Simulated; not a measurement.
# P2C3: from a guess to a relaxed structure

Aim: relax a trial structure of P2C3 and see where it ends.

Method: DFT PBE, scalar-relativistic, plane waves, PAW.

1 further run of the same task is left out (it didn't finish).

## Step 1: The system as given

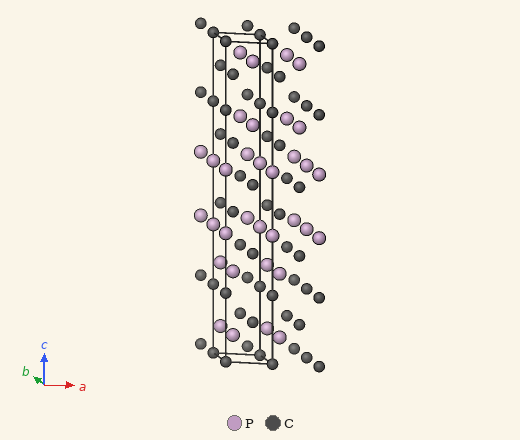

Start, viewed slightly off an axis; phosphorus pink, carbon dark grey. 2×2×1 cells are drawn. Atoms on the faces are drawn again on the opposite ones. The cell drawn here is the conventional one.

As a file:

```cif
data_structure
_symmetry_space_group_name_H-M 'P 1'
_symmetry_Int_Tables_number 1
_cell_length_a 8.0605
_cell_length_b 8.0605
_cell_length_c 8.0605
_cell_angle_alpha 24.847
_cell_angle_beta 24.847
_cell_angle_gamma 24.847
_cell_volume 81.33
loop_
_atom_site_label
_atom_site_type_symbol
_atom_site_fract_x
_atom_site_fract_y
_atom_site_fract_z
_atom_site_occupancy
P1 P 0.59929 0.59929 0.59929 1
P2 P 0.40071 0.40071 0.40071 1
C1 C 0.21449 0.21449 0.21449 1
C2 C 0.78551 0.78551 0.78551 1
C3 C 0.00000 0.00000 0.00000 1
```

A structure generator made this guess: species swapped into a database cell of In2Te3 (R-3m, No. 166), with P on the In sites and C on the Te sites. Its size is a rough estimate.

## Step 2: The guess as it stands, on a coarse mesh

Input file input.yaml:

```yaml
crystal:
  lattice:
    - [1.73407834, 1.0011706, 7.80780355]
    - [-1.73407834, 1.0011706, 7.80780355]
    - [0.0, -2.0023412, 7.80780355]
  atoms:
    - { symbol: P, position: [0.59929198, 0.59929198, 0.59929198] }
    - { symbol: P, position: [0.40070802, 0.40070802, 0.40070802] }
    - { symbol: C, position: [0.214486, 0.214486, 0.214486] }
    - { symbol: C, position: [0.785514, 0.785514, 0.785514] }
    - { symbol: C, position: [0.0, 0.0, 0.0] }
basis:
  ecutwfc: 420
kpoints:
  mp_grid: { grid: [6, 6, 6] }
hamiltonian:
  xc: pbe
scf:
  occupations: { method: gaussian, width: 0.1 }
  lower_state_search: "off"
output:
  forces: true
  stress: true
  eigenvalues: true
```

Launch:

```console
dft run input.yaml --threads 1 --pin off --max-ram 2560MiB --backend cpu --events-out ev --progress --plain --runs-dir out
```

Standard output, cut to the lines that bear on the results:

```text
[...]
SCF converged after 7 iterations
Free energy (F): -2250.155497 eV
[...]
E sigma→0 (E₀):  -2250.149774 eV
Entropy (-TS):   -0.011446 eV (-2.289 meV/atom)
Fermi energy:    4.225263 eV
[...]
--- Forces (eV/Å), atoms counted from 1 ---
  atom   1  P      0.00000000     0.00000000    -1.71050610
  atom   2  P      0.00000000    -0.00000000     1.71050610
  atom   3  C     -0.00000000    -0.00000000     2.96907635
  atom   4  C      0.00000000     0.00000000    -2.96907635
  atom   5  C     -0.00000000     0.00000000    -0.00000000
[...]
--- Stress (GPa, compression-positive) ---
      -30.141147       0.000000       0.000000
        0.000000     -30.141147       0.000000
        0.000000       0.000000     -29.877586
  P = ⅓ Tr σ = -30.0533 GPa (-300.533 kbar)
--- Band table (eV; the first three rows and the last of 32) ---
  k-point 0: bands = ["-9.1307", "-7.9652", "-5.7546", "-1.6654", "-0.4123", "3.6846", "3.6846", "3.8051", "3.8051", "4.4875", "4.4875", "4.4964", "4.5450", "6.3797", "6.4725", "6.9206"]
[...]
```

Run time: 2.2 s. Hardware: 1 thread of Intel Xeon at 2.70GHz, shared host; peak memory 0.35 GiB.

The probe gives pressure -30.1 GPa, largest force 2.97 eV/Å, gap on this mesh none (metal). A guess like this is first relaxed loosely on the coarse mesh.

## Step 3: Spin check on a coarse mesh

Edit input.yaml of step 2 so:

```diff
@@ -8,5 +8,5 @@
     - { symbol: P, position: [0.40070802, 0.40070802, 0.40070802] }
-    - { symbol: C, position: [0.214486, 0.214486, 0.214486] }
-    - { symbol: C, position: [0.785514, 0.785514, 0.785514] }
-    - { symbol: C, position: [0.0, 0.0, 0.0] }
+    - { symbol: C, position: [0.214486, 0.214486, 0.214486], spin: 1.0 }
+    - { symbol: C, position: [0.785514, 0.785514, 0.785514], spin: 1.0 }
+    - { symbol: C, position: [0.0, 0.0, 0.0], spin: 1.0 }
 basis:
@@ -24 +24,4 @@
   eigenvalues: true
+  populations: true
+magnetization:
+  spin_polarized: true
```

Launch:

```console
dft run input.yaml --threads 1 --pin off --max-ram 2560MiB --backend cpu --events-out ev --progress --plain --runs-dir out
```

Standard output, cut to the lines that bear on the results:

```text
[...]
SCF converged after 19 iterations
Magnetization: -0.0000 μB (11.0000 up, 11.0000 down)
Absolute magnetization: 0.0000 μB (∫|ρ↑−ρ↓|, with the PAW one-centre terms)
Spin contamination: 0.0000 ħ² per cell (⟨S²⟩ above its minimum at these occupations)
[...]
  k-point 0 ↑: bands = ["-9.1307", "-7.9652", "-5.7546", "-1.6654", "-0.4123", "3.6845", "3.6845", "3.8051", "3.8051", "4.4875", "4.4875", "4.4963", "4.5449", "6.3796", "6.4725", "6.9206", "6.9206", "8.0184"]
[...]
--- Löwdin populations: 5 sites ---
  site symbol       q [e]    m [muB]
     0      P      4.4336     0.0000
     1      P      4.4336     0.0000
     2      C      4.3011    -0.0000
     3      C      4.3011    -0.0000
     4      C      4.3907    -0.0000
  spilling = 0.006368 (of n_electrons = 22.000000)
```

Run time: 11 s. Hardware: 1 thread of Intel Xeon at 2.70GHz, shared host; peak memory 0.39 GiB.

Site by site:

```tsv
atom	Löwdin electrons
P1	4.43
P2	4.43
C3	4.30
C4	4.30
C5	4.39
```

The same cell is solved with trial moments on C. The largest site moment that stays is 0.00 μB and the cell's total 0.00 μB. The workflow keeps spin only above 0.25 μB on a site, so the next run goes without spin.

[end of part 1 of 3]
